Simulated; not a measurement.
# GdScSi (I4/mmm): the equilibrium volume, part 2 of 2

At what volume is GdScSi (I4/mmm) free of pressure?

DFT PBEsol, scalar-relativistic, plane waves, PAW. Earlier steps stand in the parts before.

## (3) Full relaxation

input.yaml

```yaml
crystal:
  lattice:
    - [-2.12098208, 2.12098208, 7.81766542]
    - [2.12098208, -2.12098208, 7.81766542]
    - [2.12098208, 2.12098208, -7.81766542]
  atoms:
    - { symbol: Gd, position: [0.67821398, 0.67821398, 0.0], spin: 7.91 }
    - { symbol: Gd, position: [0.32178602, 0.32178602, 0.0], spin: 7.91 }
    - { symbol: Sc, position: [0.0, 0.5, 0.5], spin: 0.15 }
    - { symbol: Sc, position: [0.5, 0.0, 0.5], spin: 0.15 }
    - { symbol: Si, position: [0.87551332, 0.87551332, 0.0] }
    - { symbol: Si, position: [0.12448668, 0.12448668, 0.0] }
basis:
  ecutwfc: 420
kpoints:
  mp_grid: { grid: [10, 10, 10] }
hamiltonian:
  xc: pbesol
scf:
  occupations: { method: gaussian, width: 0.05 }
  lower_state_search: "off"
output:
  forces: true
  stress: true
  eigenvalues: true
  populations: true
  hubbard: { sites: [{ species: Gd, l: f }] }
magnetization:
  spin_polarized: true
relax:
  adjacent_minimum: "off"
  f_tol: 0.005
  max_steps: 80
  cell: { stress_tol: 0.05 }
```

On the command line:

```console
$ dft run input.yaml --threads 8 --pin off --max-ram 14336MiB --backend cpu --events-out ev --progress --plain --runs-dir out
```

The program printed:

```text
Warning: RAYON_NUM_THREADS=8 ignored (pool sized by the plan → 8); use --threads N
basis.fft_grid_basis auto: the FFT boxes are laid along the combinations [[1, 0, 1], [0, 1, 1], [0, 0, 1]] of the cell's own vectors, 4.242, 4.242 and 8.373 Å long. The dense box has 30×30×60 points. Along the cell's own vectors, as sized, it would have 60×60×60, 4.00 times as many. Of the 16 symmetry operations that the crystal satisfies within crystal.symmetry.tolerance (time reversal apart; of a slab, those that keep its plane) the dense box along the cell's own vectors carries 16, and the one as laid loses 12 of those. basis.fft_grid_basis: typed keeps the cell's own vectors: state it where this run's energies or levels are differenced outside the engine with another run's, or held beside a run that keeps those vectors.
Gd: projections on atomic orbitals take those of the free atom [Kr 4d10] 4f7 5s2 5p6 5d1 6s2, of charge +0.00 (hamiltonian.pseudopotentials.projection_atoms); the dataset's partial waves leave at most 2.5e-4 of an orbital's norm unspanned inside its sphere
Engine: dft, x86_64-unknown-linux-gnu
Pseudopotentials: kind: paw
Pseudopotential: Gd, paw, valence charge 18, recommended cutoff 420 eV (normal), Gd.paw
Pseudopotential: Sc, paw, valence charge 11, recommended cutoff 420 eV (normal), Sc.paw
Pseudopotential: Si, paw, valence charge 4, recommended cutoff 420 eV (normal), Si.paw
Functional definition: PBEsol
  exchange = pbesol_x
  correlation = pbesol_c
Crystal: 6 atoms, lattice volume = 140.673 Å³
Basis set: ecut = 420 eV, 2699 PW (Γ), FFT grids on a1+a3, a2+a3, a3, exchange–correlation on 60×60×120 points (8 copies of the dense FFT grid, shifted against one another)
Bands: 50, of which v1, the nominal top of the filled ones, is band 33 counted from 1 (32 counted from 0)
Symmetry: 16 space group operations
Space group: I4/mmm (ITA 139), of the structure as read, at distance tolerance 5.2e-5 Å
Magnetic group: BNS 139.531 (UNI 1191), of the structure as read, at distance tolerance 5.2e-5 Å
k-points: 102 of 1000
Non-local potential: Gd, projectors of the file, l = 0: 3, l = 1: 2, l = 2: 2, l = 3: 3
Non-local potential: Sc, projectors of the file, l = 0: 3, l = 1: 2, l = 2: 3, l = 3: 1
Non-local potential: Si, projectors of the file, l = 0: 2, l = 1: 2, l = 2: 2
PAW form: soft (Blöchl's): semilocal exchange-correlation on the pseudo side does not see the compensation charge
PAW frozen core: Gd, regenerated for the run's functional, and the local potential with it (the file was generated under x = pbe(κ = 0.804, μ = 0.2195149727645171), c = pbe(β = 0.06672455060314922))
PAW frozen core: Sc, regenerated for the run's functional, and the local potential with it (the file was generated under x = pbe(κ = 0.804, μ = 0.2195149727645171), c = pbe(β = 0.06672455060314922))
PAW frozen core: Si, regenerated for the run's functional, and the local potential with it (the file was generated under x = pbe(κ = 0.804, μ = 0.2195149727645171), c = pbe(β = 0.06672455060314922))
PAW one-centre angular grid: Gd, 590 points (default); XC on 64 Gauss nodes
PAW one-centre angular grid: Sc, 590 points (default); XC on 64 Gauss nodes
PAW one-centre angular grid: Si, 110 points (default); XC on 64 Gauss nodes
Initial density: superposition of atomic densities (chi_scale 0.1, normalization cell, long waves kept (reshape's long-wave potential 0.00 eV rms))
Starting moments: Σ|m| = 16.12 μB on 4 of 6 sites
Initial wavefunctions: pseudopotential atomic-orbital guess
Functional: x = pbesol(κ = 0.804, μ = 0.12345679012345678), c = pbesol(β = 0.046)
SCF iter   1: F=—  HF=-23921.325035 eV  |F-HF|=—  |Δ(HF+E_count)|=         —  Δρ=1.81e-1 (↑1.46e-1 ↓1.81e-1)  dr2=7.49e0  dr2_m=3.43e1  M=15.667 μB ∫|m|=15.912 μB  β_m=0.30  ethr=3.10e-3  ⟨swp⟩=6.5  Hψ=43394  notcnv=0  defer=1
preconditioner: auto → Kerker (q_TF=auto, 2.405 Å⁻¹)  [metal: Δε(μ)=0.004 eV  Ē_g=6.659 eV  σ=0.050 eV  W_gap=0.05  n_scr=32 (ndim 8)  ℏωp=19.8 eV  f_vac=0.000  D(μ)=5.49/eV (n_scr^D=50)]
spin=Collinear: Kerker preconditioning applied to the charge; magnetization (m = ρ↑ − ρ↓) channel mixes plain (no charge-response kernel on spin).
SCF iter   2: F=—  HF=-23923.296492 eV  |F-HF|=—  |Δ(HF+E_count)|=    1.97e0  Δρ=1.22e-1 (↑1.12e-1 ↓1.22e-1)  dr2=2.14e0  dr2_m=1.76e1  M=15.617 μB ∫|m|=15.824 μB  β_m=0.30  ethr=3.10e-3  ⟨swp⟩=3.2  Hψ=19917  notcnv=0  defer=908
SCF iter   3: F=—  HF=-23924.469283 eV  |F-HF|=—  |Δ(HF+E_count)|=    1.17e0  Δρ=8.73e-2 (↑8.06e-2 ↓8.73e-2)  dr2=9.57e-1  dr2_m=9.05e0  M=15.662 μB ∫|m|=15.870 μB  β_m=0.30  ethr=3.10e-3  ⟨swp⟩=2.4  Hψ=13200  notcnv=0  defer=916
SCF iter   4: F=—  HF=-23925.023930 eV  |F-HF|=—  |Δ(HF+E_count)|=   5.55e-1  Δρ=6.12e-2 (↑6.12e-2 ↓5.92e-2)  dr2=2.90e-2  dr2_m=4.67e0  M=15.723 μB ∫|m|=15.917 μB  β_m=0.30  ethr=1.45e-3  ⟨swp⟩=3.1  Hψ=17322  notcnv=0  defer=928
SCF iter   5: F=—  HF=-23925.379306 eV  |F-HF|=—  |Δ(HF+E_count)|=   3.55e-1  Δρ=4.38e-2 (↑4.38e-2 ↓4.37e-2)  dr2=6.89e-3  dr2_m=2.47e0  M=15.714 μB ∫|m|=15.913 μB  β_m=0.30  ethr=4.40e-5  ⟨swp⟩=3.0  Hψ=21514  notcnv=0  defer=934
SCF iter   6: F=—  HF=-23925.563817 eV  |F-HF|=—  |Δ(HF+E_count)|=   1.85e-1  Δρ=3.16e-2 (↑3.16e-2 ↓3.06e-2)  dr2=2.11e-3  dr2_m=1.25e0  M=15.693 μB ∫|m|=15.889 μB  β_m=0.30  ethr=1.04e-5  ⟨swp⟩=2.5  Hψ=18719  notcnv=0  defer=932
SCF iter   7: F=—  HF=-23925.658874 eV  |F-HF|=—  |Δ(HF+E_count)|=   9.51e-2  Δρ=2.26e-2 (↑2.26e-2 ↓2.26e-2)  dr2=1.39e-3  dr2_m=6.57e-1  M=15.691 μB ∫|m|=15.888 μB  β_m=0.30  ethr=3.20e-6  ⟨swp⟩=2.4  Hψ=17911  notcnv=0  defer=934
Mixer restart at iter 7: flushing history
spin-set hold released at iteration 7 (site moments contracting): the magnetisation degrees of freedom join the quasi-Newton model from the next iteration; the mixer history was flushed
SCF iter   8: F=—  HF=-23925.709659 eV  |F-HF|=—  |Δ(HF+E_count)|=   5.08e-2  Δρ=1.63e-2 (↑1.62e-2 ↓1.63e-2)  dr2=1.68e-3  dr2_m=3.41e-1  M=15.687 μB ∫|m|=15.885 μB  β_m=0.65  ethr=2.11e-6  ⟨swp⟩=2.1  Hψ=17553  notcnv=0  defer=934
SCF iter   9: F=—  HF=-23925.766648 eV  |F-HF|=—  |Δ(HF+E_count)|=   5.70e-2  Δρ=5.76e-4 (↑5.76e-4 ↓4.66e-4)  dr2=1.47e-3  dr2_m=9.89e-5  M=15.683 μB ∫|m|=15.882 μB  β_m=0.76  ethr=2.11e-6  ⟨swp⟩=3.1  Hψ=20653  notcnv=0  defer=933
SCF iter  10: F=—  HF=-23925.766552 eV  |F-HF|=—  |Δ(HF+E_count)|=   9.61e-5  Δρ=3.58e-4 (↑1.72e-4 ↓3.58e-4)  dr2=3.99e-4  dr2_m=3.98e-5  M=15.682 μB ∫|m|=15.877 μB  β_m=0.68  ethr=2.11e-6  ⟨swp⟩=2.0  Hψ=17664  notcnv=0  defer=927
SCF iter  11: F=—  HF=-23925.766459 eV  |F-HF|=—  |Δ(HF+E_count)|=   9.36e-5  Δρ=2.06e-4 (↑2.03e-4 ↓2.06e-4)  dr2=2.27e-4  dr2_m=2.00e-5  M=15.690 μB ∫|m|=15.886 μB  β_m=0.65  ethr=6.04e-7  ⟨swp⟩=2.0  Hψ=16212  notcnv=0  defer=927
SCF iter  12: F=—  HF=-23925.766448 eV  |F-HF|=—  |Δ(HF+E_count)|=   1.10e-5  Δρ=1.12e-4 (↑9.59e-5 ↓1.12e-4)  dr2=3.02e-5  dr2_m=1.08e-5  M=15.693 μB ∫|m|=15.888 μB  β_m=0.82  ethr=3.44e-7  ⟨swp⟩=2.4  Hψ=14625  notcnv=0  defer=927
SCF iter  13: F=—  HF=-23925.766485 eV  |F-HF|=—  |Δ(HF+E_count)|=   3.67e-5  Δρ=9.92e-5 (↑9.92e-5 ↓4.99e-5)  dr2=1.44e-5  dr2_m=5.35e-6  M=15.700 μB ∫|m|=15.894 μB  β_m=0.75  ethr=4.58e-8  ⟨swp⟩=2.0  Hψ=16218  notcnv=0  defer=927
SCF iter  14: F=—  HF=-23925.766496 eV  |F-HF|=—  |Δ(HF+E_count)|=   1.18e-5  Δρ=5.13e-5 (↑5.13e-5 ↓4.38e-5)  dr2=1.15e-6  dr2_m=2.74e-6  M=15.707 μB ∫|m|=15.900 μB  β_m=0.88  ethr=2.18e-8  ⟨swp⟩=2.0  Hψ=15250  notcnv=0  defer=927
SCF iter  15: F=—  HF=-23925.766512 eV  |F-HF|=—  |Δ(HF+E_count)|=   1.53e-5  Δρ=1.97e-5 (↑1.85e-5 ↓1.97e-5)  dr2=6.17e-7  dr2_m=3.78e-7  M=15.719 μB ∫|m|=15.912 μB  β_m=0.94  ethr=1.74e-9  ⟨swp⟩=3.1  Hψ=17752  notcnv=0  defer=927
SCF iter  16: F=—  HF=-23925.766514 eV  |F-HF|=—  |Δ(HF+E_count)|=   2.12e-6  Δρ=1.06e-5 (↑1.06e-5 ↓5.49e-6)  dr2=5.96e-7  dr2_m=6.06e-8  M=15.723 μB ∫|m|=15.916 μB  β_m=0.97  ethr=9.35e-10  ⟨swp⟩=2.2  Hψ=16130  notcnv=0  defer=927
iter 17 did not close the SCF: its close was put off until two iterations running show no level that it waits for move by more than its bar (scf_convergence_deferred on its scf_iter line)
SCF iter  17: F=-23925.766514 eV  HF=-23925.766514 eV  |F-HF|=1.23e-8  |Δ(HF+E_count)|=   2.97e-7  Δρ=1.91e-6 (↑1.21e-6 ↓1.91e-6)  dr2=2.08e-8  dr2_m=1.32e-9  M=15.725 μB ∫|m|=15.919 μB  β_m=0.98  ethr=1.52e-10  ⟨swp⟩=12.6  Hψ=54270  notcnv=0
iter 18 did not close the SCF: its close was put off until two iterations running show no level that it waits for move by more than its bar (scf_convergence_deferred on its scf_iter line)
SCF iter  18: F=-23925.766514 eV  HF=-23925.766514 eV  |F-HF|=2.11e-10  |Δ(HF+E_count)|=   4.05e-9  Δρ=3.32e-7 (↑3.00e-7 ↓3.32e-7)  dr2=6.51e-10  dr2_m=3.69e-11  M=15.725 μB ∫|m|=15.919 μB  β_m=0.99  ethr=3.15e-11  ⟨swp⟩=2.0  Hψ=26355  notcnv=0
SCF iter  19: F=-23925.766514 eV  HF=-23925.766514 eV  |F-HF|=3.64e-12  |Δ(HF+E_count)|=  2.07e-10  Δρ=6.68e-8 (↑5.28e-8 ↓6.68e-8)  dr2=2.17e-11  dr2_m=2.42e-12  M=15.725 μB ∫|m|=15.919 μB  ethr=1.00e-12  ⟨swp⟩=1.0  Hψ=23828  notcnv=0
SCF 1 converged in 19 iterations: F = -23925.766514 eV  dr2 = 2.17e-11
relax step   1: F+E_penalty+E_count = -23925.76651400 eV  Δ(F+E_penalty+E_count) = +0.000e0 eV  max|allowed force component| = 1.036e-1 eV/Å  Δτ_max = 0.0000 Å  P = -3.335 GPa  Ω = 140.673 Å³  (19 SCF iters, dr2 threshold 1.00e-7 eV, accepted)
[... 21 lines left out ...]
relax step   2: F+E_penalty+E_count = -23925.80337269 eV  Δ(F+E_penalty+E_count) = -3.686e-2 eV  max|allowed force component| = 8.838e-2 eV/Å  Δτ_max = 0.0230 Å  P = +2.756 GPa  Ω = 129.644 Å³  energy of the carried Pulay correction = +2.020e-3 eV  (10 SCF iters, dr2 threshold 6.00e-7 eV, accepted)
[... 16 lines left out ...]
relax step   3: F+E_penalty+E_count = -23925.83966200 eV  Δ(F+E_penalty+E_count) = -3.629e-2 eV  max|allowed force component| = 1.442e-2 eV/Å  Δτ_max = 0.0105 Å  P = -0.176 GPa  Ω = 134.367 Å³  energy of the carried Pulay correction = +1.135e-3 eV  (9 SCF iters, dr2 threshold 6.00e-7 eV, accepted)
[... 12 lines left out ...]
relax step   4: F+E_penalty+E_count = -23925.83989792 eV  Δ(F+E_penalty+E_count) = -2.359e-4 eV  max|allowed force component| = 1.337e-3 eV/Å  Δτ_max = 0.0017 Å  P = -0.009 GPa  Ω = 134.085 Å³  energy of the carried Pulay correction = +1.187e-3 eV  (6 SCF iters, dr2 threshold 7.78e-8 eV, accepted)
[... 11 lines left out ...]
relax step   5: F+E_penalty+E_count = -23925.83887026 eV  Δ(F+E_penalty+E_count) = +1.028e-3 eV  max|allowed force component| = 1.522e-3 eV/Å  Δτ_max = 0.0000 Å  P = -0.016 GPa  Ω = 134.085 Å³  stress off target by 2.06e-2 GPa  SCF on the basis re-selected at this cell (its energy is not comparable with the rows above)  (6 SCF iters)
basis re-selected at this cell: Δ(F+E_penalty+E_count) = +1.028e-3 eV, ΔP = -0.007 GPa vs the last step (what re-selecting the basis moved, of the pressure what is left beyond the Pulay correction that the steps carried, after the strain that the cell walked since its last selection, with what the two solves' SCF thresholds leave and, on support functions, any second-order correction that the steps lacked; it is no measure of the basis error at this ecutwfc). This SCF's stress stands 2.06e-2 GPa from its target on what of the cell is left free (relax.cell.stress_tol is 5.00e-2 GPa) and its largest allowed force component is 1.52e-3 eV/Å (relax.f_tol is 5.00e-3 eV/Å): within both
SCF converged after 6 iterations
Magnetization: 15.6597 μB (40.8299 up, 25.1701 down)
Absolute magnetization: 15.8546 μB (∫|ρ↑−ρ↓|, with the PAW one-centre terms)
Spin contamination: 0.0779 ħ² per cell (⟨S²⟩ above its minimum at these occupations)
Per-site moments (μB) at R_I (Å): [(7.187723515697216, 1.25359923059161), (7.187723515697219, 1.2535992305916093), (0.12439062119674099, 1.173252280674478), (0.12439062119674182, 1.173252280674478), (-0.04112400572410042, 1.173252280674478), (-0.04112400572410172, 1.1732522806744785)]
Free energy (F): -23925.838870 eV
Harris-Foulkes:  -23925.838870 eV  (|F-HF|=7.28e-12)
Internal energy: -23925.832390 eV  (E = F + TS)
E sigma→0 (E₀):  -23925.835630 eV
Entropy (-TS):   -0.006480 eV (-1.080 meV/atom)
Fermi energy:    11.466094 eV
--- Per-component energies (eV) ---
  E_band       = -318.664411
  E_kinetic    = 1415.342376
  E_local      = -6030.385550  (includes V_loc(G=0)·N_el)
  E_nonlocal   = 800.879674
  E_hartree    = 2401.424237
  E_xc         = -783.107099
  E_vxc        = -860.515375  (∫ρ·V_xc dr)
  E_paw        = -15554.536244  (= ΣΔE_a)
  E_vpaw       = -446.833840  (= ΣTr[D̂ρ^β])
  E_aug_tail   = 0.000033  (compensation charges beyond the density's cutoff)
  E_ewald      = -6177.093329
  E_core_change = 1.643513  (= ΣΔE_core)
  E_smearing   = -0.006480  (= −TS)
  E_closure    = 0.000000  (closes the sum)
  Σ components = -23925.838870   (vs F -23925.838870, Δ=0.00e0)
--- Forces (eV/Å), atoms counted from 1 ---
  atom   1  Gd     0.00000000    -0.00000000     0.00152186
  atom   2  Gd     0.00000000    -0.00000000    -0.00152186
  atom   3  Sc     0.00000000     0.00000000     0.00000000
  atom   4  Sc     0.00000000     0.00000000     0.00000000
  atom   5  Si     0.00000000    -0.00000000     0.00052391
  atom   6  Si     0.00000000    -0.00000000    -0.00052391
  max |Σ_I F_I| component: 2.54e-17 eV/Å
--- Stress (GPa, compression-positive) ---
       -0.020589       0.000000      -0.000000
        0.000000      -0.020589       0.000000
       -0.000000       0.000000      -0.005882
  P = ⅓ Tr σ = -0.0157 GPa (-0.157 kbar)
--- Band table (eV; the first three rows and the last of 204) ---
  k-point 0 ↑: bands = ["-37.6915", "-37.5542", "-33.4090", "-33.3776", "-16.6474", "-16.6474", "-16.4263", "-16.2785", "-16.1641", "-16.1641", "-10.9422", "-10.8607", "-10.8607", "-10.7592", "-10.7068", "-10.7068", "2.8624", "4.2276", "6.9600", "6.9687", "6.9687", "6.9797", "6.9876", "6.9894", "6.9894", "7.0043", "7.0056", "7.0347", "7.0347", "7.0354", "7.0354", "7.0458", "7.2700", "9.3004", "9.9893", "10.0960", "10.0960", "10.3903", "11.1053", "11.1408", "11.1408", "11.3340", "11.8305", "12.6551", "12.6551", "13.4005", "14.5558", "14.6075", "14.6075", "14.8416"]
[... 3 lines left out ...]
--- Relaxed structure (4 steps of the walk, 4 accepted, 1 SCFs on fresh bases) ---
  F+E_penalty+E_count = -23925.83887026 eV   max|allowed force component| = 1.522e-3 eV/Å   (the final SCF, on the basis selected at the relaxed cell)
  cell:  # Å, volume = 134.0852 Å³
    - [-2.082984880202011, 2.082984880202011, 7.72589013854596]
    - [2.082984880202011, -2.082984880202011, 7.72589013854596]
    - [2.082984880202011, 2.082984880202011, -7.72589013854596]
  atoms:
    - { symbol: Gd, position: [0.6779815881809608, 0.6779815881809608, -8.732429237567413e-35] }
    - { symbol: Gd, position: [0.3220184118190393, 0.3220184118190393, -4.935809073080722e-35] }
    - { symbol: Sc, position: [9.014601856874793e-20, 0.5, 0.5] }
    - { symbol: Sc, position: [0.5, 9.014601856874806e-20, 0.5] }
    - { symbol: Si, position: [0.8746597950477359, 0.8746597950477359, -8.309979012090727e-35] }
    - { symbol: Si, position: [0.12534020495226417, 0.12534020495226417, -1.243717199029315e-35] }
--- Löwdin populations: 6 sites ---
  site symbol       q [e]    m [muB]
     0     Gd     17.7806     7.6522
     1     Gd     17.7806     7.6522
     2     Sc     10.5001     0.2000
     3     Sc     10.5001     0.2000
     4     Si      4.5879    -0.0674
     5     Si      4.5879    -0.0674
  spilling = 0.003984 (of n_electrons = 66.000000)
--- Occupation matrices: 2 shells (Löwdin-built; ε = 2.00e-2, provisional) ---
  Gd0 f_4F: site group C4v (4mm)
  Gd0 f_4F up     Tr n = 6.9926  λ = 0.999 0.999 0.999 0.999 0.999 0.999 0.999  [7× z3 0.14 E(0.57)]
  Gd0 f_4F dn     Tr n = 0.0890  λ = 0.004 0.009 0.009 0.014 0.017 0.017 0.019  [7× z3 0.14 E(0.57)]
  Gd1 f_4F: site group C4v (4mm)
  Gd1 f_4F up     Tr n = 6.9926  λ = 0.999 0.999 0.999 0.999 0.999 0.999 0.999  [7× z3 0.14 E(0.57)]
  Gd1 f_4F dn     Tr n = 0.0890  λ = 0.004 0.009 0.009 0.014 0.017 0.017 0.019  [7× z3 0.14 E(0.57)]
  Tr n, λ and their labels are of the run-group-symmetrised matrices; stabiliser: 16 of 32 elements of G0×{1,Θ} (closed), max defect 2.8e-15 at τ = 4.2e-3
```

It took 69 s on 8 threads of Intel Xeon Platinum 8259CL at 2.50GHz (Skylake/Cascade Lake), shared host; peak memory 1.4 GiB.

Step by step:

| step | energy from step 1 (meV/atom) | largest force component (eV/Å) | pressure (GPa) | volume (Å³/atom) |
| --- | --- | --- | --- | --- |
| 1 | 0.0 | 0.104 | -3.33 | 23.446 |
| 2 | -6.1 | 0.088 | 2.76 | 21.607 |
| 3 | -12.2 | 0.014 | -0.18 | 22.394 |
| 4 | -12.2 | 0.001 | -0.01 | 22.348 |
| 5 | -12.1 | 0.002 | -0.02 | 22.348 |

Step 1 is the start. Step 5 repeats the geometry before it on a plane-wave basis chosen anew for the final cell, which shifts the energy by +0.2 meV/atom. The run keeps the 16 symmetry operations that it found, so it can't reach a distortion that breaks them.

This gives: volume 22.348 Å³/atom, pressure -0.02 GPa, metallic, spin moments in the atoms' spheres Gd 7.19; Sc 0.12 μB.

## (4) The cell, before and after

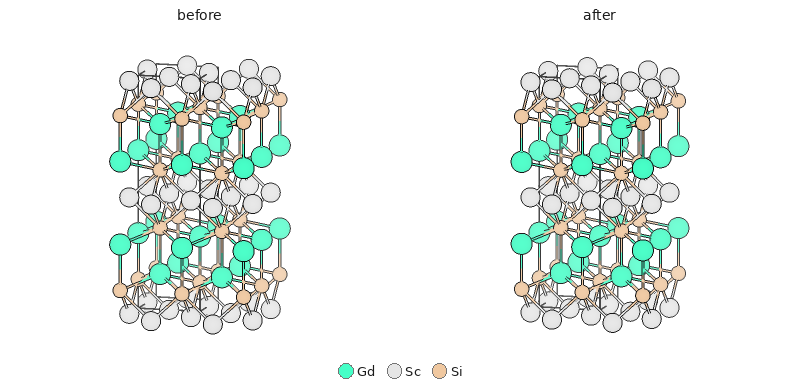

Before and after, drawn at the same scale. Drawn in the start's conventional cell.

How the cell compares, before and after:

| cell as typed | before | after | change |
| --- | --- | --- | --- |
| a (Å) | 8.373 | 8.268 | -1.3 % |
| b (Å) | 8.373 | 8.268 | -1.3 % |
| c (Å) | 8.373 | 8.268 | -1.3 % |
| α (°) | 150.65 | 150.82 | +0.16° |
| β (°) | 150.65 | 150.82 | +0.16° |
| γ (°) | 41.98 | 41.74 | -0.24° |
| volume (Å³/atom) | 23.446 | 22.348 | -4.7 % |
| shortest distance (Å) | 2.879 | 2.844 | -1.2 % |
| space group | I4/mmm | I4/mmm | same |

## (5) What came out

This closing draws on all 2 parts. Changes of volume or cell count from the first structure of part 1.

| quantity | value |
| --- | --- |
| volume | 22.348 Å³/atom |
| pressure | -0.02 GPa |
| conventional cell | a = 4.166 Å, b = 4.166 Å, c = 15.452 Å, α = 90.00°, β = 90.00°, γ = 90.00° |
| gap on the mesh | none (metal) |
| spin moments in spheres | Gd 7.19; Sc 0.12 μB |

**Reading.** From the first run shown, the volume went from 23.45 to 22.35 Å³/atom (-4.7 %) in 2 runs, where the pressure is zero within 0.02 GPa. No U acts on the 4f shell, so its levels can lie too near the Fermi level. Spin–orbit coupling is left out, though the cell holds Gd; it splits the 4f levels.
